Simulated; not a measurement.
**Single-point calculation of Cu**

System: Cu (1 atom in the cell).
Method: DFT LDA, scalar-relativistic, plane waves, PAW, no spin polarisation.

The structure derives from an entry of the Crystallography Open Database.

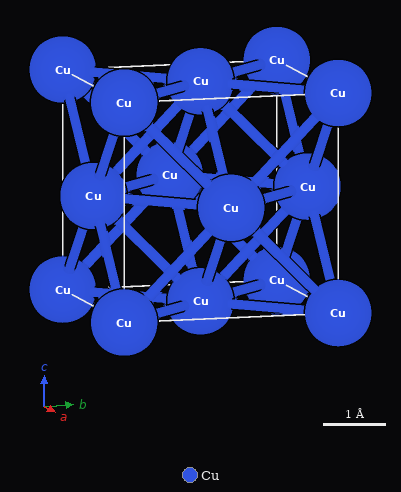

*The structure (ball-and-stick view of the cell 4 times as large as that of the calculation, set on its symmetry axes, seen slightly off an axis).*

Near neighbours in the crystal (not all of them lie inside the picture): Cu has 12 Cu at 2.56 Å.

**The input**
```yaml
crystal:
  lattice:
    - [0.0, 1.8075, 1.8075]
    - [1.8075, 0.0, 1.8075]
    - [1.8075, 1.8075, 0.0]
  atoms:
    - { symbol: Cu, position: [0.0, 0.0, 0.0] }
basis:
  ecutwfc: 420
kpoints:
  mp_grid: { grid: [8, 8, 8] }
hamiltonian:
  xc: lda
scf:
  occupations: { method: gaussian, width: 0.1 }
output:
  forces: true
  stress: true
  eigenvalues: true
```

Hardware: 4 threads of Arm Neoverse N1, 98 GiB of memory available, shared host.

Command:
```bash
dft run input.yaml --threads 4 --pin off --max-ram 12288MiB --backend cpu --events-out ev --progress --plain --runs-dir out
```

**Log**
```
Engine: dft, aarch64-unknown-linux-gnu
Pseudopotentials: kind: paw
Pseudopotential: Cu, paw, valence charge 19, recommended cutoff 420 eV (normal), Cu.paw
Functional definition: SPW92
  exchange = slater_x
  correlation = pw_c
Crystal: 1 atoms, lattice volume = 11.810 Å³
Basis set: ecut = 420 eV, 259 PW (Γ)
Bands: 14, of which v1, the nominal top of the filled ones, is band 10 counted from 1 (9 counted from 0)
Symmetry: 48 space group operations
Space group: Fm-3m (ITA 225), of the structure as read, at distance tolerance 2.3e-5 Å
k-points: 29 of 512
Non-local potential: Cu, projectors of the file, l = 0: 3, l = 1: 2, l = 2: 3, l = 3: 1
PAW form: soft (Blöchl's): semilocal exchange-correlation on the pseudo side does not see the compensation charge
PAW frozen core: Cu, regenerated for the run's functional, and the local potential with it (the file was generated under x = pbe(κ = 0.804, μ = 0.2195149727645171), c = pbe(β = 0.06672455060314922))
PAW one-centre angular grid: Cu, 590 points (default); XC on 64 Gauss nodes
Initial density: superposition of atomic densities (neutral atoms: chi_scale 0, normalization atom), corrected by the library's trained network
Initial wavefunctions: pseudopotential atomic-orbital guess
Functional: x = slater, c = lda
SCF iter   1: F=—  HF=-6555.657970 eV  |F-HF|=—  |Δ(HF+E_count)|=         —  Δρ=2.21e-2  dr2=2.54e-2  ethr=1.77e-3  ⟨swp⟩=5.2  Hψ=2020  notcnv=0
preconditioner: auto → none  [insulator: Δε(μ)=0.234 eV  Ē_g=16.966 eV  σ=0.100 eV  W_gap=0.84  n_scr=0 (ndim 8)  ℏωp=35.8 eV  f_vac=0.000  D(μ)=0.66/eV (n_scr^D=8)  ε∞_Penn≈5.5]
SCF iter   2: F=—  HF=-6555.651432 eV  |F-HF|=—  |Δ(HF+E_count)|=   6.54e-3  Δρ=1.77e-3  dr2=2.88e-4  ethr=1.34e-4  ⟨swp⟩=2.8  Hψ=897  notcnv=0  defer=9
SCF iter   3: F=—  HF=-6555.651398 eV  |F-HF|=—  |Δ(HF+E_count)|=   3.38e-5  Δρ=1.37e-3  dr2=5.91e-5  ethr=1.52e-6  ⟨swp⟩=2.2  Hψ=604  notcnv=0  defer=9
SCF iter   4: F=—  HF=-6555.651432 eV  |F-HF|=—  |Δ(HF+E_count)|=   3.34e-5  Δρ=3.76e-5  dr2=9.37e-8  ethr=3.11e-7  ⟨swp⟩=1.1  Hψ=405  notcnv=0  defer=9
iter 5 did not close the SCF: its close was put off for the readings that it lacked (scf_convergence_deferred on its scf_iter line)
SCF iter   5: F=-6555.651432 eV  HF=-6555.651432 eV  |F-HF|=7.55e-11  |Δ(HF+E_count)|=   1.15e-7  Δρ=4.34e-6  dr2=7.11e-10  ethr=4.93e-10  ⟨swp⟩=2.2  Hψ=648  notcnv=0  defer=9
SCF iter   6: F=-6555.651432 eV  HF=-6555.651432 eV  |F-HF|=0.00e0  |Δ(HF+E_count)|=  1.49e-10  Δρ=2.76e-7  dr2=3.68e-12  ethr=3.74e-12  ⟨swp⟩=3.0  Hψ=1251  notcnv=0
SCF 1 converged in 6 iterations: F = -6555.651432 eV  dr2 = 3.68e-12
  greatest PAW one-centre occupation: 1.000 electrons in one spin orbital (limit 2), on the Cu atom at site 0 (counted from 0), in its partial waves of l = 0
SCF converged after 6 iterations
Free energy (F): -6555.651432 eV
Harris-Foulkes:  -6555.651432 eV  (|F-HF|=0.00e0)
Internal energy: -6555.648320 eV  (E = F + TS)
E sigma→0 (E₀):  -6555.649876 eV
Entropy (-TS):   -0.003112 eV (-3.112 meV/atom)
Fermi energy:    16.261331 eV
--- Per-component energies (eV) ---
  E_band       = -363.727554
  E_kinetic    = 300.495414
  E_local      = -4053.106835  (includes V_loc(G=0)·N_el)
  E_nonlocal   = 394.134559
  E_hartree    = 1781.165829
  E_xc         = -89.101025
  E_vxc        = -115.557597  (∫ρ·V_xc dr)
  E_paw        = -1593.232446  (= ΣΔE_a)
  E_vpaw       = -452.024824  (= ΣTr[D̂ρ^β])
  E_aug_tail   = 0.000220  (compensation charges beyond the density's cutoff)
  E_ewald      = -3296.453696
  E_core_change = 0.449660  (= ΣΔE_core)
  E_smearing   = -0.003112  (= −TS)
  E_closure    = 0.000000  (closes the sum)
  Σ components = -6555.651432   (vs F -6555.651432, Δ=0.00e0)
--- Forces (eV/Å), atoms counted from 1 ---
  atom   1  Cu     0.00000000     0.00000000    -0.00000000
  max |Σ_I F_I| component: 1.13e-32 eV/Å
--- Stress (GPa, compression-positive) ---
      -11.685505       0.000000      -0.000000
        0.000000     -11.685505       0.000000
        0.000000       0.000000     -11.685505
  P = ⅓ Tr σ = -11.6855 GPa (-116.855 kbar)
--- Band table (eV; the first three rows and the last of 29) ---
  k-point 0: bands = ["-95.4008", "-53.1548", "-53.1548", "-53.1548", "6.9107", "13.2976", "13.2976", "13.2976", "14.1473", "14.1473", "39.0454", "41.3311", "41.3311", "41.3311"]
  k-point 1: bands = ["-95.3986", "-53.1710", "-53.1572", "-53.1572", "7.4751", "13.1867", "13.3931", "13.3931", "14.1178", "14.1178", "35.0770", "39.5903", "40.1480", "40.1480"]
  k-point 2: bands = ["-95.3935", "-53.2101", "-53.1631", "-53.1631", "9.0363", "13.0414", "13.4599", "13.4599", "14.2299", "14.2299", "28.7242", "38.9059", "38.9184", "38.9184"]
  k-point 28: bands = ["-95.3817", "-53.2285", "-53.2285", "-53.1977", "12.1857", "12.7842", "12.7842", "14.1040", "14.8671", "22.4975", "22.4975", "24.6902", "24.9537", "44.4847"]
```

**Key numbers**

- outcome: converged
- space group (tolerance 0.01 Å): Fm-3m (225)
- electrons treated: 19
- free energy: −6555.6514 eV
- Fermi energy: 16.261 eV
- gap on the k-point mesh: none (metallic)
- pressure: −11.69 GPa
- largest force (length of the vector): under 0.001 eV/Å
- wall time: 0.61 s (CPU time 1 s)
- peak memory: 0.24 GiB

**Notes**

The cell is under a tension of 11.7 GPa at this level, so it is not at its equilibrium volume.
